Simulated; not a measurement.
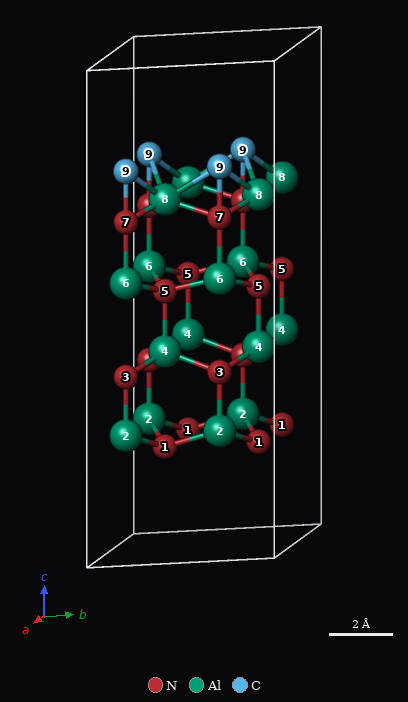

**Figure 1.** The input geometry (ball-and-stick view of the 2 × 2 repeat of the cell, with the vacuum cut short, seen slightly off an axis; atoms are numbered from 1 in the order of the input). An atom can appear more than once, as a periodic image.

# Run report: Al₄CN₄, geometry relaxation (part 1 of 3)

- system: Al₄CN₄ (slab, 9 atoms in the cell)
- method: DFT PBE, scalar-relativistic, plane waves, PAW, PAW set soft_1, spin-polarised

The structure derives from an entry of the Crystallography Open Database. The input holds or restrains some coordinates. Forces given for the steps count only the free coordinates. Figures and captions count atoms from 1; the log counts them from 0 in places.

**The program's output**
```
Engine: dft, aarch64-unknown-linux-gnu
Pseudopotentials: kind: paw
Pseudopotential: N, paw, valence charge 5, recommended cutoff 420 eV (normal), [file]
Pseudopotential: Al, paw, valence charge 3, recommended cutoff 420 eV (normal), [file]
Pseudopotential: C, paw, valence charge 4, recommended cutoff 420 eV (normal), [file]
Functional definition: PBE
  parameter kappa = 0.804
  parameter beta = 0.06672455060314922
  exchange = pbe_x(kappa = kappa, mu = beta*pi^2/3)
  correlation = pbe_c(beta = beta)
Crystal: 9 atoms, lattice volume = 199.888 Å³
Basis set: ecut = 420 eV, 3859 PW (Γ), exchange–correlation on 48×48×320 points (8 copies of the dense FFT grid, shifted against one another)
Bands: 28, of which v1, the nominal top of the filled ones, is band 18 counted from 1 (17 counted from 0)
Symmetry: 6 space group operations
k-points: 12 of 81 (time reversal used)
Non-local potential: N, projectors of the file, l = 0: 2, l = 1: 2, l = 2: 1
Non-local potential: Al, projectors of the file, l = 0: 2, l = 1: 2, l = 2: 1
Non-local potential: C, projectors of the file, l = 0: 2, l = 1: 2, l = 2: 1
PAW form: soft (Blöchl's): semilocal exchange-correlation on the pseudo side does not see the compensation charge
PAW one-centre angular grid: N, 110 points (default); XC on 64 Gauss nodes
PAW one-centre angular grid: Al, 110 points (default); XC on 64 Gauss nodes
PAW one-centre angular grid: C, 110 points (default); XC on 64 Gauss nodes
Initial density: superposition of atomic densities (neutral atoms: chi_scale 0, normalization atom)
Starting moments: Σ|m| = 2 μB on 1 of 9 sites
Initial wavefunctions: pseudopotential atomic-orbital guess
Functional: x = pbe(κ = 0.804, μ = 0.2195149727645171), c = pbe(β = 0.06672455060314922)
SCF iter   1: F=—  HF=-3949.129139 eV  |F-HF|=—  |Δ(HF+E_count)|=         —  Δρ=5.94e-2 (↑5.94e-2 ↓5.84e-2)  dr2=4.98e1  dr2_m=4.48e-1  M=0.766 μB ∫|m|=0.875 μB  β_m=0.30  ethr=3.10e-3  p=-0.000 e·Å  D=-2.04e-6 V/Å  ΔV_dip=0.00 eV  dr2_dipole=1.33e1  V_vac-E_F(+/−)=8.88/8.88 eV  ⟨swp⟩=9.3  Hψ=4233  notcnv=0  defer=3
efield: sawtooth ramp at fractional position 0.8453 (placed from the atoms, in the widest stretch of the axis that holds none; the zero of the levels goes with the place), width 0.0400; the density the first Hamiltonian is built on has a dipole p = -0.000 e·Å; the dipole correction subtracts the counter field D = -2.04e-6 V/Å, which shifts the + side's vacuum level by +0.00 eV against the − side's; the planar-averaged density in the ramp window peaks in size at 2.7e-6 e/Å³
preconditioner: auto → none  [insulator: Δε(μ)=0.143 eV  Ē_g=13.667 eV  σ=0.050 eV  W_gap=0.95  n_scr=14 (ndim 8)  ℏωp=15.8 eV  f_vac=0.461  D(μ)=0.13/eV (n_scr^D=2)  ε∞_Penn≈2.3]
SCF iter   2: F=—  HF=-4138.061330 eV  |F-HF|=—  |Δ(HF+E_count)|=    1.89e2  Δρ=1.70e-1 (↑1.55e-1 ↓1.70e-1)  dr2=7.30e3  dr2_m=5.93e-1  M=0.660 μB ∫|m|=0.716 μB  β_m=0.30  ethr=3.10e-3  p=1.625 e·Å  D=1.47e0 V/Å  ΔV_dip=-34.65 eV  dr2_dipole=6.48e3  V_vac-E_F(+/−)=-6.24/28.41 eV  ⟨swp⟩=25.2  Hψ=9904  notcnv=0  defer=110  κ⁻¹=1.0e0(r=1)
preconditioner: auto → LDOS  [metal: Δε(μ)=0.041 eV  Ē_g=12.525 eV  σ=0.050 eV  W_gap=0.43  n_scr=14 (ndim 8)  ℏωp=15.1 eV  f_vac=0.468  D(μ)=5.71/eV (n_scr^D=16)]
spin=Collinear: LDOS preconditioning applied to the charge; magnetization (m = ρ↑ − ρ↓) channel mixes plain (no charge-response kernel on spin).
SCF iter   3: F=—  HF=-3943.170470 eV  |F-HF|=—  |Δ(HF+E_count)|=    1.95e2  Δρ=4.27e-2 (↑4.13e-2 ↓4.27e-2)  dr2=5.65e1  dr2_m=4.31e-2  M=0.551 μB ∫|m|=0.626 μB  β_m=0.30  ethr=3.10e-3  p=0.114 e·Å  D=1.03e-1 V/Å  ΔV_dip=-2.43 eV  dr2_dipole=3.14e1  V_vac-E_F(+/−)=7.00/9.44 eV  ⟨swp⟩=10.5  Hψ=5113  notcnv=0  defer=103  κ⁻¹=6.2e-4(r=2)
SCF iter   4: F=—  HF=-3941.322210 eV  |F-HF|=—  |Δ(HF+E_count)|=    1.85e0  Δρ=2.56e-2 (↑2.56e-2 ↓2.38e-2)  dr2=2.12e1  dr2_m=1.04e-1  M=0.193 μB ∫|m|=0.273 μB  β_m=0.30  ethr=3.10e-3  p=0.120 e·Å  D=1.09e-1 V/Å  ΔV_dip=-2.56 eV  dr2_dipole=1.02e1  V_vac-E_F(+/−)=6.59/9.14 eV  ⟨swp⟩=5.8  Hψ=1849  notcnv=0  defer=95  κ⁻¹=1.5e-4(r=3)
SCF iter   5: F=—  HF=-3940.587462 eV  |F-HF|=—  |Δ(HF+E_count)|=   7.35e-1  Δρ=2.83e-2 (↑2.62e-2 ↓2.83e-2)  dr2=6.17e1  dr2_m=1.65e-2  M=0.370 μB ∫|m|=0.435 μB  β_m=0.30  ethr=3.10e-3  p=0.099 e·Å  D=8.92e-2 V/Å  ΔV_dip=-2.10 eV  dr2_dipole=3.98e1  V_vac-E_F(+/−)=6.46/8.57 eV  ⟨swp⟩=6.3  Hψ=1969  notcnv=0  defer=101  κ⁻¹=4.0e-5(r=4)
SCF iter   6: F=—  HF=-3939.896179 eV  |F-HF|=—  |Δ(HF+E_count)|=   6.91e-1  Δρ=8.80e-3 (↑8.36e-3 ↓8.80e-3)  dr2=6.71e-1  dr2_m=1.75e-2  M=0.301 μB ∫|m|=0.336 μB  β_m=0.30  ethr=3.10e-3  p=0.107 e·Å  D=9.71e-2 V/Å  ΔV_dip=-2.29 eV  dr2_dipole=7.38e-2  V_vac-E_F(+/−)=6.33/8.62 eV  ⟨swp⟩=4.0  Hψ=1211  notcnv=0  defer=91  κ⁻¹=4.8e-6(r=5)
SCF iter   7: F=—  HF=-3939.904787 eV  |F-HF|=—  |Δ(HF+E_count)|=   8.61e-3  Δρ=1.17e-2 (↑8.76e-3 ↓1.17e-2)  dr2=1.05e1  dr2_m=1.14e-2  M=0.280 μB ∫|m|=0.322 μB  β_m=0.79  ethr=1.86e-3  p=0.070 e·Å  D=6.32e-2 V/Å  ΔV_dip=-1.49 eV  dr2_dipole=6.81e0  V_vac-E_F(+/−)=6.93/8.43 eV  ⟨swp⟩=3.8  Hψ=1139  notcnv=0  defer=90
Mixer restart at iter 7: flushing history
spin-set hold released at iteration 7 (site moments contracting): the magnetisation degrees of freedom join the quasi-Newton model from the next iteration; the mixer history was flushed
SCF iter   8: F=—  HF=-3939.868012 eV  |F-HF|=—  |Δ(HF+E_count)|=   3.68e-2  Δρ=8.51e-3 (↑5.33e-3 ↓8.51e-3)  dr2=4.97e0  dr2_m=6.62e-3  M=0.251 μB ∫|m|=0.279 μB  β_m=0.65  ethr=1.86e-3  p=0.077 e·Å  D=6.94e-2 V/Å  ΔV_dip=-1.63 eV  dr2_dipole=3.26e0  V_vac-E_F(+/−)=6.69/8.33 eV  ⟨swp⟩=1.9  Hψ=792  notcnv=0  defer=87
density mixer auto → msr1: a metal under ldos (density of states about μ 1.15 of a free-electron gas's, 14 screened modes)
SCF iter   9: F=—  HF=-3939.841088 eV  |F-HF|=—  |Δ(HF+E_count)|=   2.69e-2  Δρ=6.96e-3 (↑4.41e-3 ↓6.96e-3)  dr2=3.84e-1  dr2_m=4.89e-2  M=0.507 μB ∫|m|=0.514 μB  β_m=0.38  ethr=1.86e-3  p=0.087 e·Å  D=7.88e-2 V/Å  ΔV_dip=-1.86 eV  dr2_dipole=2.67e-1  V_vac-E_F(+/−)=6.13/7.99 eV  ⟨swp⟩=2.6  Hψ=719  notcnv=0  defer=90
SCF iter  10: F=—  HF=-3939.907321 eV  |F-HF|=—  |Δ(HF+E_count)|=   6.62e-2  Δρ=9.30e-3 (↑4.04e-3 ↓9.30e-3)  dr2=1.66e0  dr2_m=6.52e-2  M=0.758 μB ∫|m|=0.772 μB  β_m=0.17  ethr=1.07e-3  p=0.079 e·Å  D=7.12e-2 V/Å  ΔV_dip=-1.68 eV  dr2_dipole=1.16e0  V_vac-E_F(+/−)=6.00/7.67 eV  ⟨swp⟩=2.2  Hψ=956  notcnv=0  defer=89  recentre
SCF iter  11: F=—  HF=-3939.883722 eV  |F-HF|=—  |Δ(HF+E_count)|=   2.36e-2  Δρ=6.93e-3 (↑4.56e-3 ↓6.93e-3)  dr2=6.58e-2  dr2_m=4.90e-2  M=0.517 μB ∫|m|=0.627 μB  β_m=0.72  ethr=1.07e-3  p=0.081 e·Å  D=7.37e-2 V/Å  ΔV_dip=-1.74 eV  dr2_dipole=3.29e-2  V_vac-E_F(+/−)=6.02/7.75 eV  ⟨swp⟩=1.6  Hψ=618  notcnv=0  defer=87
SCF iter  12: F=—  HF=-3939.937216 eV  |F-HF|=—  |Δ(HF+E_count)|=   5.35e-2  Δρ=6.63e-3 (↑6.63e-3 ↓3.65e-3)  dr2=2.34e0  dr2_m=1.65e-2  M=0.751 μB ∫|m|=0.863 μB  β_m=0.70  ethr=1.83e-4  p=0.057 e·Å  D=5.17e-2 V/Å  ΔV_dip=-1.22 eV  dr2_dipole=1.60e0  V_vac-E_F(+/−)=5.85/7.07 eV  ⟨swp⟩=4.7  Hψ=1432  notcnv=0  defer=91  recentre
SCF iter  13: F=—  HF=-3939.927123 eV  |F-HF|=—  |Δ(HF+E_count)|=   1.01e-2  Δρ=2.57e-3 (↑2.13e-3 ↓2.57e-3)  dr2=3.85e-1  dr2_m=2.85e-3  M=0.511 μB ∫|m|=0.804 μB  β_m=0.85  ethr=1.83e-4  p=0.054 e·Å  D=4.90e-2 V/Å  ΔV_dip=-1.16 eV  dr2_dipole=2.66e-1  V_vac-E_F(+/−)=6.02/7.18 eV  ⟨swp⟩=2.2  Hψ=1124  notcnv=0  defer=87
SCF iter  14: F=—  HF=-3939.924480 eV  |F-HF|=—  |Δ(HF+E_count)|=   2.64e-3  Δρ=4.95e-4 (↑4.26e-4 ↓4.95e-4)  dr2=1.17e-3  dr2_m=2.66e-4  M=0.343 μB ∫|m|=0.798 μB  β_m=0.90  ethr=1.83e-4  p=0.045 e·Å  D=4.04e-2 V/Å  ΔV_dip=-0.95 eV  dr2_dipole=2.43e-4  V_vac-E_F(+/−)=6.12/7.08 eV  ⟨swp⟩=2.2  Hψ=645  notcnv=0  defer=87
SCF iter  15: F=—  HF=-3939.924492 eV  |F-HF|=—  |Δ(HF+E_count)|=   1.20e-5  Δρ=3.77e-4 (↑3.77e-4 ↓3.53e-4)  dr2=3.81e-4  dr2_m=1.90e-4  M=0.339 μB ∫|m|=0.800 μB  β_m=0.85  ethr=3.24e-6  p=0.044 e·Å  D=3.98e-2 V/Å  ΔV_dip=-0.94 eV  dr2_dipole=1.93e-6  V_vac-E_F(+/−)=6.12/7.06 eV  ⟨swp⟩=2.6  Hψ=1135  notcnv=0  defer=87
SCF iter  16: F=—  HF=-3939.924675 eV  |F-HF|=—  |Δ(HF+E_count)|=   1.84e-4  Δρ=1.31e-4 (↑1.27e-4 ↓1.31e-4)  dr2=1.81e-4  dr2_m=6.80e-6  M=0.339 μB ∫|m|=0.795 μB  β_m=0.72  ethr=1.06e-6  p=0.045 e·Å  D=4.12e-2 V/Å  ΔV_dip=-0.97 eV  dr2_dipole=4.59e-5  V_vac-E_F(+/−)=6.13/7.10 eV  ⟨swp⟩=2.6  Hψ=1069  notcnv=0  defer=86
SCF iter  17: F=—  HF=-3939.924659 eV  |F-HF|=—  |Δ(HF+E_count)|=   1.63e-5  Δρ=8.49e-5 (↑8.49e-5 ↓7.79e-5)  dr2=7.19e-5  dr2_m=1.03e-5  M=0.335 μB ∫|m|=0.797 μB  β_m=0.86  ethr=5.02e-7  p=0.045 e·Å  D=4.08e-2 V/Å  ΔV_dip=-0.96 eV  dr2_dipole=2.93e-5  V_vac-E_F(+/−)=6.13/7.09 eV  ⟨swp⟩=2.2  Hψ=1010  notcnv=0  defer=86
SCF iter  18: F=—  HF=-3939.924661 eV  |F-HF|=—  |Δ(HF+E_count)|=   2.34e-6  Δρ=8.00e-5 (↑8.00e-5 ↓4.11e-5)  dr2=2.16e-4  dr2_m=3.92e-6  M=0.333 μB ∫|m|=0.796 μB  β_m=0.86  ethr=2.00e-7  p=0.045 e·Å  D=4.10e-2 V/Å  ΔV_dip=-0.97 eV  dr2_dipole=1.35e-4  V_vac-E_F(+/−)=6.13/7.10 eV  ⟨swp⟩=2.2  Hψ=914  notcnv=0  defer=86  recentre
SCF iter  19: F=—  HF=-3939.924664 eV  |F-HF|=—  |Δ(HF+E_count)|=   2.75e-6  Δρ=1.87e-5 (↑1.83e-5 ↓1.87e-5)  dr2=8.82e-6  dr2_m=3.16e-7  M=0.336 μB ∫|m|=0.797 μB  β_m=0.79  ethr=4.34e-8  p=0.045 e·Å  D=4.09e-2 V/Å  ΔV_dip=-0.96 eV  dr2_dipole=3.53e-6  V_vac-E_F(+/−)=6.13/7.09 eV  ⟨swp⟩=25.3  Hψ=7128  notcnv=0
SCF iter  20: F=-3939.924664 eV  HF=-3939.924665 eV  |F-HF|=5.81e-7  |Δ(HF+E_count)|=   8.84e-7  Δρ=1.05e-5 (↑9.57e-6 ↓1.05e-5)  dr2=8.35e-7  dr2_m=1.07e-7  M=0.337 μB ∫|m|=0.797 μB  ethr=2.45e-8  p=0.045 e·Å  D=4.09e-2 V/Å  ΔV_dip=-0.96 eV  dr2_dipole=3.62e-7  V_vac-E_F(+/−)=6.13/7.09 eV  ⟨swp⟩=7.8  Hψ=2416  notcnv=0
SCF 1 converged in 20 iterations: F = -3939.924664 eV  dr2 = 8.35e-7
  greatest PAW one-centre occupation: 0.809 electrons in one spin orbital (limit 2), on the N atom at site 0 (counted from 0), in its partial waves of l = 0
relax step   1: F+E_penalty+E_count = -3939.92466425 eV  Δ(F+E_penalty+E_count) = +0.000e0 eV  max|allowed force component| = 1.883e-1 eV/Å  Δτ_max = 0.0000 Å  (20 SCF iters, dr2 threshold 1.56e-5 eV, accepted)
Initial density: handed on by an earlier stage of this run
Starting moments: Σ|m| = 2 μB on 1 of 9 sites; this step starts from the density that it was given
Initial wavefunctions: those handed on with the density
iter 1 solved again at ethr=1.25e-5 eV; its pass at ethr=3.10e-3 eV (dr2=4.51e-3 eV) is discarded
```

Time and hardware: the PBE relaxation behind this (9 atoms in its input) needed 70 s on one thread of Arm Neoverse V2, with a peak memory of 0.44 GiB. The command was `dft run input.yaml --threads 1 --pin off --max-ram 3072MiB --backend cpu --events-out ev --progress --plain --runs-dir out`. The host was shared, so the time is rough. The program was a development build.
